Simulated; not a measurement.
# Phonons of MgCo3C (Pm-3m) against volume, part 2 of 2

Does MgCo3C (Pm-3m) expand much on heating, by its phonons?

DFT PBEsol, scalar-relativistic, plane waves, PAW; PAW set soft_1.

So far, highest frequency on the path or at a solved wavevector (cm⁻¹): step 2 (response at finite wavevector) 757.

**4. Phonons at the other volume, volume ratio 0.97**

The phonons are repeated at this volume on the same k and q meshes.

The input, input.yaml:

```yaml
crystal:
  lattice:
    - [3.6901221479, 0.0, 0.0]
    - [0.0, 3.6901221479, 0.0]
    - [0.0, 0.0, 3.6901221479]
  atoms:
    - { symbol: Mg, position: [0.0, 0.0, 0.0] }
    - { symbol: Co, position: [0.0, 0.5, 0.5], spin: 0.36 }
    - { symbol: Co, position: [0.5, 0.0, 0.5], spin: 0.36 }
    - { symbol: Co, position: [0.5, 0.5, 0.0], spin: 0.36 }
    - { symbol: C, position: [0.5, 0.5, 0.5] }
kpoints:
  mp_grid: { grid: [12, 12, 12] }
hamiltonian:
  xc: pbesol
  pseudopotentials: { kind: paw, paw: { folder: soft_1 }, xc_functional: pbe }
scf:
  occupations: { method: gaussian, width: 0.15 }
output:
  eigenvalues: true
  populations: true
magnetization:
  spin_polarized: true
phonons:
  method: dfpt
  qmesh: [2, 2, 2]
  temperatures: { t_max: 1000, t_step: 50 }
  qpath:
    path:
      - [[0.0, 0.0, 0.0], [0.0, 0.5, 0.0], [0.5, 0.5, 0.0], [0.0, 0.0, 0.0], [0.5, 0.5, 0.5], [0.0, 0.5, 0.0]]
      - [[0.5, 0.5, 0.5], [0.5, 0.5, 0.0]]
    npoints: 10
```

On the command line:

```console
$ dft run input.yaml --threads 4 --pin off --max-ram 10240MiB --backend cpu --events-out ev --progress --plain --runs-dir out
```

Numbers of over 12 decimals in the logs are rounded to 6 here.

What it wrote:

```text
[...]
Crystal: 5 atoms, lattice volume = 50.248 Å³
Basis set: ecut = 420 eV, 1021 PW (Γ), exchange–correlation on 50×50×50 points (8 copies of the dense FFT grid, shifted against one another)
Bands: 40, of which v1, the nominal top of the filled ones, is band 33 counted from 1 (32 counted from 0)
Symmetry: 48 space group operations
[...]
k-points: 84 of 1728
[...]
Starting moments: Σ|m| = 1.08 μB on 3 of 5 sites
[...]
SCF 1 converged in 13 iterations: F = -17438.239816 eV  dr2 = 2.36e-9
[...]
SCF iter   8: F=-17438.239816 eV  HF=-17438.239816 eV  |F-HF|=0.00e0  |Δ(HF+E_count)|=  3.64e-12  Δρ=1.56e-8 (↑1.56e-8 ↓1.37e-8)  dr2=2.95e-13  dr2_m=9.96e-16  M=0.938 μB ∫|m|=1.182 μB  ethr=1.00e-12  ⟨swp⟩=4.0  Hψ=28155  notcnv=0
SCF 2 converged in 8 iterations: F = -17438.239816 eV  dr2 = 2.95e-13
[...]
SCF iter   8: F=-17438.239816 eV  HF=-17438.239816 eV  |F-HF|=3.64e-12  |Δ(HF+E_count)|=  3.64e-12  Δρ=5.55e-8 (↑5.55e-8 ↓5.34e-8)  dr2=4.02e-12  dr2_m=2.03e-15  M=0.938 μB ∫|m|=1.182 μB  ethr=1.00e-12  ⟨swp⟩=1.0  Hψ=14173  notcnv=0
SCF 3 converged in 8 iterations: F = -17438.239816 eV  dr2 = 4.02e-12
[...]
NSCF: frozen V_eff on 84 k-points
[...]
SCF converged after 8 iterations
Magnetization: 0.9377 μB (32.9688 up, 32.0312 down)
Absolute magnetization: 1.1823 μB (∫|ρ↑−ρ↓|, with the PAW one-centre terms)
[...]
Per-site moments (μB) at R_I (Å): [(-0.018295, 1.076341), (0.330734, 0.761088), (0.330734, 0.761088), (0.330734, 0.761088), (-0.029283, 0.761088)]
Free energy (F): -17438.239816 eV
[...]
Internal energy: -17438.204325 eV  (E = F + TS)
E sigma→0 (E₀):  -17438.222071 eV
Entropy (-TS):   -0.035491 eV (-7.098 meV/atom)
Fermi energy:    16.104046 eV
[...]
--- Band table (eV; the first three rows and the last of 168) ---
  k-point 0 ↑: bands = [... 29 lower, 15.1844, 15.1844, 15.9709, 15.9709, 15.9709, 16.1671, 20.9200, 21.9910, ... 3 higher]
  k-point 1 ↑: bands = [... 29 lower, 15.1881, 15.1881, 15.9710, 16.0204, 16.0204, 16.1355, 20.9373, 21.5339, ... 3 higher]
  k-point 2 ↑: bands = [... 29 lower, 15.1927, 15.1927, 15.9712, 16.0420, 16.1670, 16.1670, 20.9844, 21.1654, ... 3 higher]
  k-point 83 ↓: bands = [... 29 lower, 15.2479, 15.8287, 15.8287, 16.4614, 16.4614, 16.4614, 18.6374, 18.6374, ... 3 higher]
[...]
ASR residual: 2.091e-5 → 0.000e0 eV/Å²; symmetrization residual: 1.676e-6 eV/Å²
  ASR residual per site (eV/Å²): 2.09e-5 1.25e-5 1.25e-5 1.25e-5 1.44e-5
[...]
--- Phonons (arbitrary-q DFPT): 4 irreducible q on the 2×2×2 mesh ---
[...]
interpolated dispersion: 62 rows × 15 modes
[...]
--- Löwdin populations: 5 sites ---
  site symbol       q [e]    m [muB]
     0     Mg      8.9341    -0.0095
     1     Co     16.7229     0.3506
     2     Co     16.7229     0.3506
     3     Co     16.7229     0.3506
     4      C      4.9999    -0.0490
  spilling = 0.013805 (of n_electrons = 65.000000)
```

It took 13 min on 4 threads of Arm Neoverse V2, shared host; peak memory 3.6 GiB; 52 min of CPU time.

This step gave:

| Item | Value |
| --- | --- |
| sum-rule residual before enforcement | 2.09e-5 eV/Å² |
| highest frequency on the path or at a solved wavevector | 790.4 cm⁻¹ |
| mean frequency | 333 cm⁻¹ |
| Debye temperature (second moment) | 727 K |
| logarithmic mean frequency | 282.1 cm⁻¹ |
| highest optical mode at the zone centre (no LO-TO term) | 657.7 cm⁻¹ |
| lowest optical zone-centre mode | 169.8 cm⁻¹ |
| lowest mode on the q mesh (acoustic modes at Γ apart) | 140.2 cm⁻¹ |
| zero-point energy per atom | 61.92 meV |
| heat capacity at 300 K | 19.82 J/(mol atoms K) |
| vibrational entropy at 300 K | 20.45 J/(mol atoms K) |
| edges of the widest gap between branches, on path and mesh | 427.8, 651.7 cm⁻¹ |

Frequencies (cm⁻¹) solved at each irreducible wavevector; negative means imaginary. Frequencies by wavevector, by row:

```csv
q in reciprocal lattice units,star,mode 1,mode 2,mode 3,mode 4,mode 13,mode 14,mode 15
0 0 0,1,0,0,0,169.8,657.7,657.7,657.7
0 0 -0.5,3,140.2,140.2,166.5,166.5,654.2,654.2,778.9
0 -0.5 -0.5,3,148.1,159.4,159.4,179.1,651.7,781.6,781.6
-0.5 -0.5 -0.5,1,150.5,150.5,150.5,152.4,790.4,790.4,790.4
```

The highest optical mode at the zone centre (no LO-TO term) is 657.7 cm⁻¹, +40.0 cm⁻¹ against the base run.

**5. Relaxing at another volume, volume ratio 1.03**

The volume is scaled by 1.03 and held; symmetry leaves nothing to relax, so this is a single point. The modes can then be followed against volume.

input.yaml, the sections that differ from step 4:

```yaml
crystal:
  lattice:
    - [3.7646901604, 0.0, 0.0]
    - [0.0, 3.7646901604, 0.0]
    - [0.0, 0.0, 3.7646901604]
  atoms:
    - { symbol: Mg, position: [0.0, 0.0, 0.0] }
    - { symbol: Co, position: [0.0, 0.5, 0.5], spin: 0.38 }
    - { symbol: Co, position: [0.5, 0.0, 0.5], spin: 0.38 }
    - { symbol: Co, position: [0.5, 0.5, 0.0], spin: 0.38 }
    - { symbol: C, position: [0.5, 0.5, 0.5] }
output:
  forces: true
  stress: true
  eigenvalues: true
  populations: true
# kpoints, hamiltonian, scf, magnetization: as in step 4
# phonons: removed
```

What it wrote:

```text
[...]
Crystal: 5 atoms, lattice volume = 53.357 Å³
Basis set: ecut = 420 eV, 1021 PW (Γ), exchange–correlation on 54×54×54 points (8 copies of the dense FFT grid, shifted against one another)
Bands: 40, of which v1, the nominal top of the filled ones, is band 33 counted from 1 (32 counted from 0)
Symmetry: 48 space group operations
[...]
k-point 83 ↓: bands = [... 29 lower, 14.1776, 14.7239, 14.7239, 15.3164, 15.3164, 15.3164, 17.2870, 17.2870, ... 3 higher]
--- Löwdin populations: 5 sites ---
  site symbol       q [e]    m [muB]
     0     Mg      8.9433    -0.0120
     1     Co     16.7132     0.3848
     2     Co     16.7132     0.3848
     3     Co     16.7132     0.3848
     4      C      5.0102    -0.0560
  spilling = 0.013953 (of n_electrons = 65.000000)
[key lines of the parts left out:]
SCF converged after 13 iterations
Magnetization: 1.0215 μB (33.0107 up, 31.9893 down)
Free energy (F): -17438.243120 eV
Fermi energy:    14.970231 eV
P = ⅓ Tr σ = -6.0076 GPa (-60.076 kbar)
```

Run time: 7.8 s. Hardware: 4 threads; peak memory 0.58 GiB.

Numbers from this step:

```yaml
magnetization: 1.021 μB
absolute_magnetization: 1.308 μB
site_moments: -0.02151, 0.3654, 0.3654, 0.3654, -0.03386 μB
pressure: -6.008 GPa
volume_per_atom: 10.67 Å³
```

The cell carries a net spin moment of 1.02 μB and an absolute one of 1.31 μB.

**6. Phonons at the other volume, volume ratio 1.03**

The phonons are repeated at this volume on the same k and q meshes.

input.yaml, the sections that differ from step 5:

```yaml
crystal:
  lattice:
    - [3.7646901604, 0.0, 0.0]
    - [0.0, 3.7646901604, 0.0]
    - [0.0, 0.0, 3.7646901604]
  atoms:
    - { symbol: Mg, position: [0.0, 0.0, 0.0] }
    - { symbol: Co, position: [0.0, 0.5, 0.5], spin: 0.4 }
    - { symbol: Co, position: [0.5, 0.0, 0.5], spin: 0.4 }
    - { symbol: Co, position: [0.5, 0.5, 0.0], spin: 0.4 }
    - { symbol: C, position: [0.5, 0.5, 0.5] }
output:
  eigenvalues: true
  populations: true
phonons:
  method: dfpt
  qmesh: [2, 2, 2]
  temperatures: { t_max: 1000, t_step: 50 }
  qpath:
    path:
      - [[0.0, 0.0, 0.0], [0.0, 0.5, 0.0], [0.5, 0.5, 0.0], [0.0, 0.0, 0.0], [0.5, 0.5, 0.5], [0.0, 0.5, 0.0]]
      - [[0.5, 0.5, 0.5], [0.5, 0.5, 0.0]]
    npoints: 10
# kpoints, hamiltonian, scf, magnetization: as in step 5
```

What it wrote:

```text
[...]
Crystal: 5 atoms, lattice volume = 53.357 Å³
Basis set: ecut = 420 eV, 1021 PW (Γ), exchange–correlation on 54×54×54 points (8 copies of the dense FFT grid, shifted against one another)
Bands: 40, of which v1, the nominal top of the filled ones, is band 33 counted from 1 (32 counted from 0)
Symmetry: 48 space group operations
[...]
k-points: 84 of 1728
[...]
--- Phonons (arbitrary-q DFPT): 4 irreducible q on the 2×2×2 mesh ---
[...]
interpolated dispersion: 62 rows × 15 modes
[...]
--- Löwdin populations: 5 sites ---
  site symbol       q [e]    m [muB]
     0     Mg      8.9433    -0.0120
     1     Co     16.7132     0.3848
     2     Co     16.7132     0.3848
     3     Co     16.7132     0.3848
     4      C      5.0102    -0.0560
  spilling = 0.013953 (of n_electrons = 65.000000)
[key lines of the parts left out:]
SCF converged after 8 iterations
Magnetization: 1.0215 μB (33.0107 up, 31.9893 down)
Free energy (F): -17438.243120 eV
Fermi energy:    14.970179 eV
```

The job ended after 14 min (4 threads; peak memory 3.8 GiB).

This step gave:

- sum-rule residual before enforcement: 2.61e-5 eV/Å²
- highest frequency on the path or at a solved wavevector: 724.2 cm⁻¹
- mean frequency: 302 cm⁻¹
- Debye temperature (second moment): 656 K
- logarithmic mean frequency: 257.8 cm⁻¹
- highest optical mode at the zone centre (no LO-TO term): 579.1 cm⁻¹
- lowest optical zone-centre mode: 162.9 cm⁻¹
- lowest mode on the q mesh (acoustic modes at Γ apart): 132.7 cm⁻¹
- zero-point energy per atom: 56.17 meV
- heat capacity at 300 K: 20.52 J/(mol atoms K)
- vibrational entropy at 300 K: 22.21 J/(mol atoms K)
- edges of the widest gap between branches, on path and mesh: 380.8, 573.1 cm⁻¹

The highest optical mode at the zone centre (no LO-TO term) is 579.1 cm⁻¹, -38.5 cm⁻¹ against the base run.

**7. Grüneisen parameters**

The Grüneisen parameter of a mode is minus the logarithmic change of its frequency with volume, −d ln ω / d ln V; weighted by heat capacity it gives the expansion.

This step gave:

```yaml
bulk_modulus: 217.5 GPa
```

Phonon branches along the path, in cm⁻¹:

```csv
point,branch 1,branch 2,branch 3,branch 4,branch 12,branch 13,branch 14,branch 15
Γ,0,0,0,166,320,618,618,618
X,136,136,160,160,322,614,614,745
M,148,155,155,175,369,612,748,748
Γ,0,0,0,166,320,618,618,618
R,145,145,145,150,404,757,757,757
X,136,136,160,160,322,614,614,745
jump to R,145,145,145,150,404,757,757,757
M,148,155,155,175,369,612,748,748
```

The same for volume x 0.97:

```csv
point,branch 1,branch 2,branch 3,branch 4,branch 12,branch 13,branch 14,branch 15
Γ,0,0,0,170,335,658,658,658
X,140,140,166,166,344,654,654,779
M,148,159,159,179,392,652,782,782
Γ,0,0,0,170,335,658,658,658
R,150,150,150,152,428,790,790,790
X,140,140,166,166,344,654,654,779
R,150,150,150,152,428,790,790,790
M,148,159,159,179,392,652,782,782
```

The same for volume x 1.03:

```csv
point,branch 1,branch 2,branch 3,branch 4,branch 12,branch 13,branch 14,branch 15
Γ,0,0,0,163,305,579,579,579
X,133,133,155,155,301,576,576,712
M,147,150,150,171,347,573,715,715
Γ,0,0,0,163,305,579,579,579
R,137,137,137,150,381,724,724,724
X,133,133,155,155,301,576,576,712
R,137,137,137,150,381,724,724,724
M,147,150,150,171,347,573,715,715
```

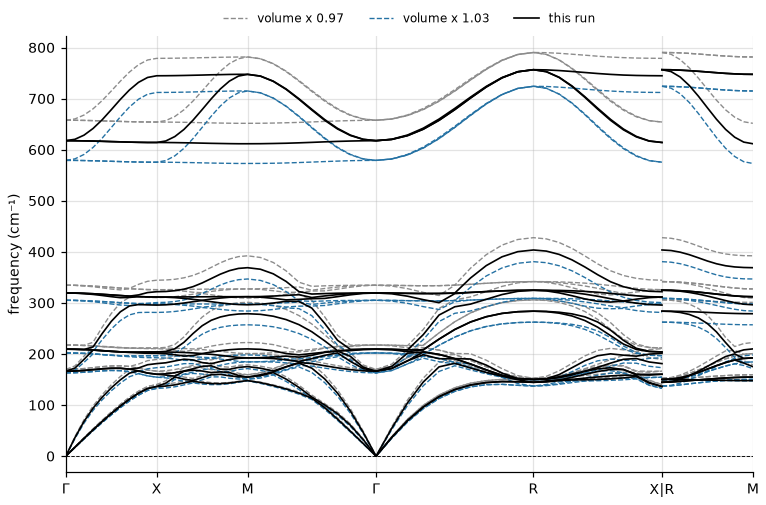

Phonon branches along the path; dashed: volume x 0.97 and volume x 1.03.

Mode Grueneisen parameter -dln(w)/dln(V), modes matched by rank; at Γ the acoustic branches take the value of a neighbouring point of the path. The mode Grüneisen parameters at the labelled points ():

```csv
point,branch 1,branch 2,branch 3,branch 4,branch 12,branch 13,branch 14,branch 15
Γ,1.05,1.05,1.76,0.68,1.54,2.12,2.12,2.12
X,0.92,0.92,1.22,1.22,2.27,2.13,2.13,1.49
M,0.08,0.97,0.97,0.72,2.05,2.14,1.48,1.48
Γ,1.15,1.54,1.72,0.68,1.54,2.12,2.12,2.12
R,1.53,1.53,1.53,0.31,1.94,1.46,1.46,1.46
X,0.92,0.92,1.22,1.22,2.27,2.13,2.13,1.49
jump to R,1.53,1.53,1.53,0.31,1.94,1.46,1.46,1.46
M,0.08,0.97,0.97,0.72,2.05,2.14,1.48,1.48
```

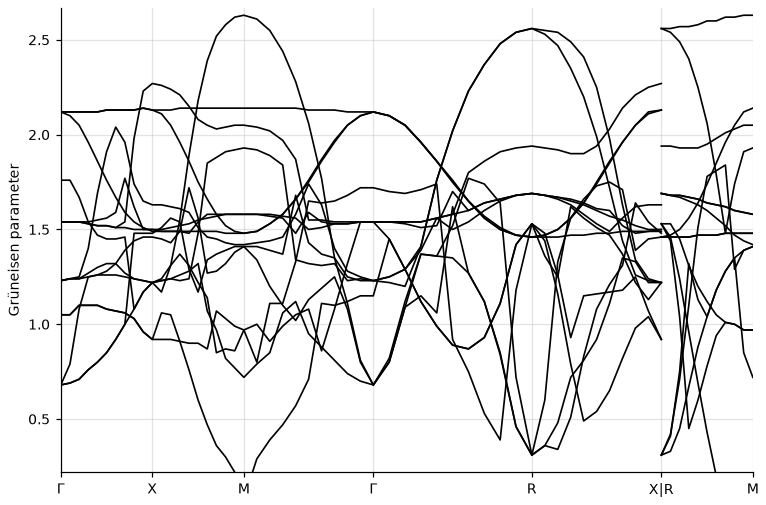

Mode grüneisen parameters along the path.

(dS/dlnV)/C_V. Thermodynamic Grueneisen parameter against temperature:

```csv
temperature (K),thermodynamic Grueneisen parameter
50,1.16
100,1.31
150,1.38
200,1.42
250,1.44
300,1.46
350,1.47
400,1.47
450,1.48
500,1.48
550,1.49
600,1.49
650,1.49
700,1.49
750,1.49
800,1.49
850,1.49
900,1.49
950,1.50
1000,1.50
```

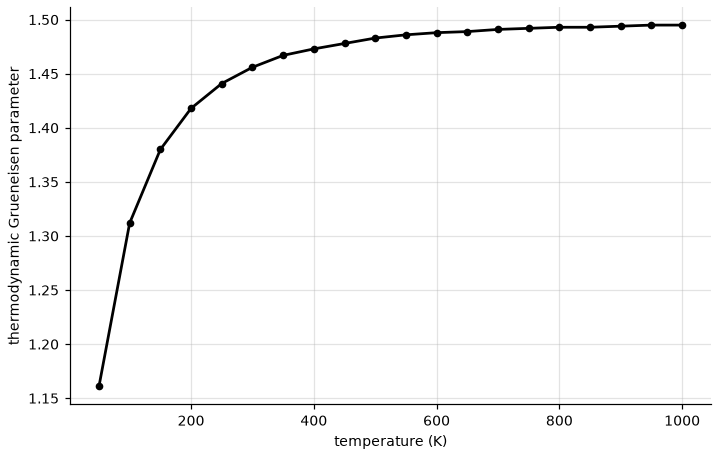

Thermodynamic Grueneisen parameter, plotted against temperature.

Gamma C_V/(B V) at the static volume. Table of volume expansion by temperature:

```csv
temperature (K),volume expansion (1e-6/K)
50,2.11
100,9.02
150,14.2
200,17.6
250,19.9
300,21.6
350,22.9
400,23.8
450,24.4
500,25.0
550,25.4
600,25.7
650,25.9
700,26.1
750,26.3
800,26.5
850,26.6
900,26.7
950,26.8
1000,26.8
```

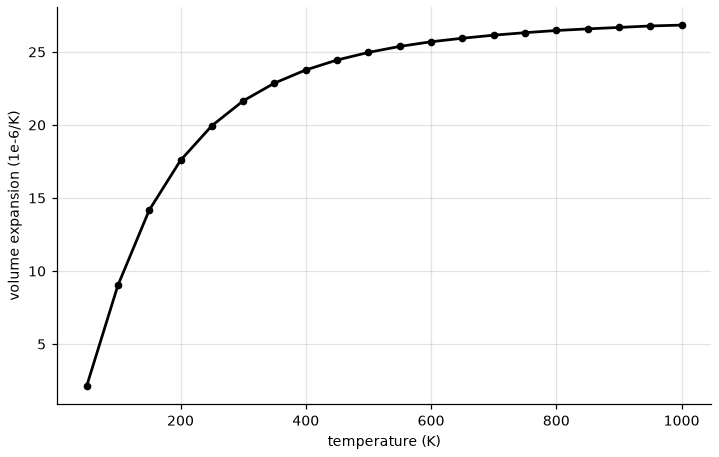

Volume expansion against temperature.

**8. Summary of results**

```json
{
 "bulk modulus": "218 GPa",
 "thermodynamic Grüneisen parameter at 300 K": "1.456",
 "volume expansion at 300 K, estimated": "21.65 × 10⁻⁶ K⁻¹"
}
```

In words: By this estimate the volume grows by 21.6 × 10⁻⁶ per kelvin at 300 K. The highest optical mode at Γ goes from 658 to 579 cm⁻¹ as the cell grows, a Grüneisen parameter of 2.12. Mode parameters on the path run from 0.08 to 2.6, with a median of 1.5. Branches are matched by rank, so values near crossings are rough. The expansion is the Grüneisen estimate at the static volume, with the static bulk modulus. The ferromagnetic order comes from parallel starting moments and need not be the ground state. The q mesh stands for a supercell only 7.5 Å across, so branches between the solved wavevectors are rough. With no gap, or one that is small against the smearing, the frequencies hang on the k mesh and the smearing, most of all near Kohn anomalies. The PAW files were made for PBE and serve the other functionals too.

[Logs are printed without paths, hosts, clocks, repeated set-up lines and the standing remarks that a program may print on its own settings, such as how far it seeks lower states.]

[Hosts, paths, dates, database ids (printed as entryN), source tags and the programs' standing remarks are cut or masked in the printed files.]
